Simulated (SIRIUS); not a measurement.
# A series of single points on AlN

System: AlN (P6₃mc, 4 atoms in the cell).
Method: Kohn-Sham DFT of a periodic cell, PBEsol, dojo-sr-pbesol-0.4.1-standard, no spin polarisation (SIRIUS 7.12.0).

The 7 runs differ only in the geometry, by an even scaling of the cell at fixed fractional positions. The structure derives from an entry of the Crystallography Open Database.

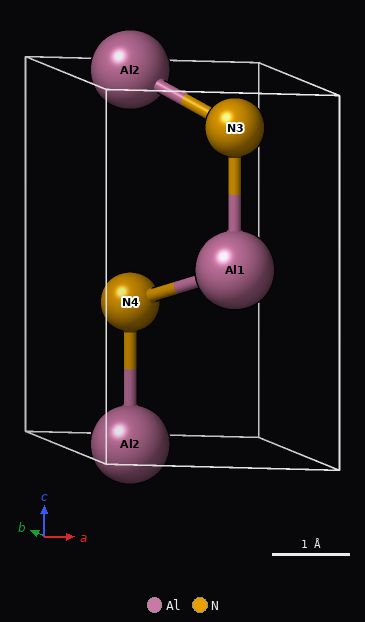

Figure 1. The structure of run 4 (ball-and-stick view of the cell of the calculation, seen slightly off an axis; atoms are numbered from 1 in the order of the input).

**Input of run 4**
```
{
  "control": {
    "processing_unit": "cpu",
    "verbosity": 2,
    "num_bands_to_print": 15,
    "print_forces": true,
    "print_stress": true
  },
  "parameters": {
    "electronic_structure_method": "pseudopotential",
    "xc_functionals": ["XC_GGA_X_PBE_SOL", "XC_GGA_C_PBE_SOL"],
    "gk_cutoff": 9.2,
    "pw_cutoff": 18.4,
    "ngridk": [10, 10, 6],
    "shiftk": [0, 0, 0],
    "smearing": "fermi_dirac",
    "smearing_width": 0.0018374661,
    "num_bands": 15,
    "num_mag_dims": 0,
    "num_dft_iter": 100,
    "energy_tol": 1e-08,
    "density_tol": 1e-06
  },
  "iterative_solver": {
    "type": "davidson",
    "min_tolerance": 1e-10
  },
  "mixer": {
    "type": "anderson",
    "beta": 0.7,
    "max_history": 8
  },
  "settings": {
    "tol_ne": 1e-10,
    "pseudo_grid_cutoff": 6.5
  },
  "unit_cell": {
    "lattice_vectors": [
      [5.88271742596, 0.0, 0.0],
      [-2.94135871298, 5.094582734203, 0.0],
      [0.0, 0.0, 9.412725826761]
    ],
    "atom_coordinate_units": "lattice",
    "atom_types": ["Al", "N"],
    "atom_files": {
      "N": "N.json",
      "Al": "Al.json"
    },
    "atoms": {
      "Al": [
        [0.6666666667, 0.3333333333, 0.5],
        [0.3333333333, 0.6666666667, 0.0]
      ],
      "N": [
        [0.6666666667, 0.3333333333, 0.88],
        [0.3333333333, 0.6666666667, 0.38]
      ]
    }
  }
}
```

Command:
```bash
upf_to_json N.upf
upf_to_json Al.upf
OMP_NUM_THREADS=1 sirius.scf --input=sirius.json --output=out.json --task=0
```

Lattice vectors (Å) and fractional positions of run 4:
```
   3.113000    0.000000    0.000000
  -1.556500    2.695937    0.000000
   0.000000    0.000000    4.981000
Al  0.666667  0.333333  0.500000
Al  0.333333  0.666667  0.000000
N   0.666667  0.333333  0.880000
N   0.333333  0.666667  0.380000
```

Run 5 differs from it as follows:
```diff
-      [5.88271742596, 0.0, 0.0],
-      [-2.94135871298, 5.094582734203, 0.0],
-      [0.0, 0.0, 9.412725826761]
+      [5.921676954971, 0.0, 0.0],
+      [-2.960838477391, 5.128322676007, 0.0],
+      [0.0, 0.0, 9.475063576045]
```

**Results, with one run withheld**

```tsv
run	volume per atom (Å³)	free energy per atom, from the lowest run given (meV)	pressure (GPa)	gap on the mesh (eV)
1	9.824	26.77	14.23	4.69
2	10.033	11.62	9.06	4.50
3	10.242	2.90	4.38	4.31
4	10.451	0.00	0.13	4.14
5	10.660	?	?	?
6	10.869	9.54	−7.21	3.80
7	11.078	21.04	−10.38	3.64
```

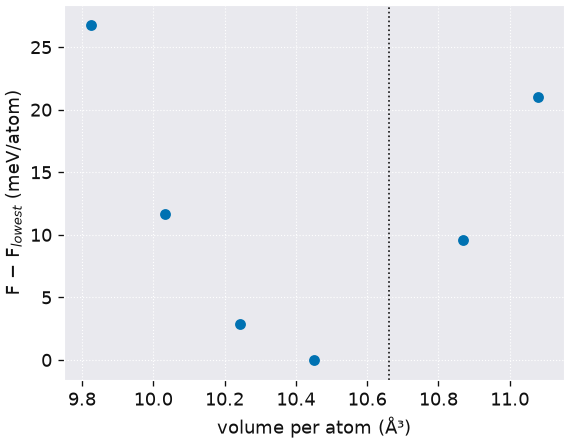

Figure 2. Free energy per atom of the runs given; the dotted line marks run 5.

What should run 5 give?

A cubic polynomial in V^(−2/3) (the Birch–Murnaghan form), fitted to the 6 runs given, misses them by under 0.01 meV per atom. With x = V^(−2/3) − 0.20987 Å⁻², it reads F = 0.19436 + 516.02 x + 3.3835e+05 x² − 70395 x³ (meV per atom). At run 5 it gives 2.38 meV per atom, and the run itself gives 2.38. The slope of the fit gives a pressure −dF/dV of −3.72 GPa there, and the run prints −3.72 GPa. The fit has its minimum at 10.458 Å³ per atom, where V d²F/dV² gives 202 GPa. Cell shape and fractional positions are held, so this is the stiffness under even scaling; the relaxed bulk modulus wasn't computed. The gap on the mesh goes, without turning, from 4.69 eV in run 1 to 3.64 eV in run 7; run 5 has 3.96 eV. These are gaps of this functional on this mesh, which can miss the band edges; they aren't the measured gap.

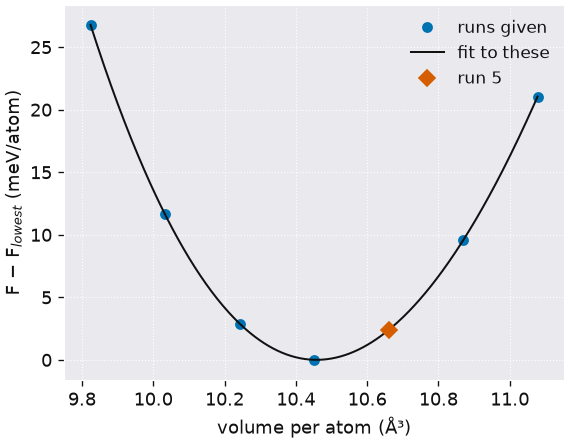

Figure 3. The fit and the withheld run.

**Some lines of the output (run 5)**
```
[...]
[find] Total energy                   :     -25.52954595 (Ha),     -51.05909189 (Ry)
[find] Free energy (E-TS)             :     -25.52954595 (Ha),     -51.05909189 (Ry)
[find] band gap (eV)                  :       3.96481960
[find] Efermi                         :       0.32099258
[find] Total energy                   :     -25.52954595 (Ha),     -51.05909190 (Ry)
[find] Free energy (E-TS)             :     -25.52954595 (Ha),     -51.05909190 (Ry)
[find] band gap (eV)                  :       3.96479889
[find] Efermi                         :       0.35185196
[find] band gap (eV)                  :       3.96481018
[find] Efermi                         :       0.35185170
[find] band gap (eV)                  :       3.96480179
[find] Efermi                         :       0.35185186
[find] band gap (eV)                  :       3.96480545
[find] Efermi                         :       0.35185177
```

Cost: 7 timed runs behind this (PBEsol single point; inputs of 4 atoms) needed 47 to 67 s of wall time each (median 52 s), on one thread of AMD EPYC 7R43 (Zen 3). The hosts were shared with other jobs.
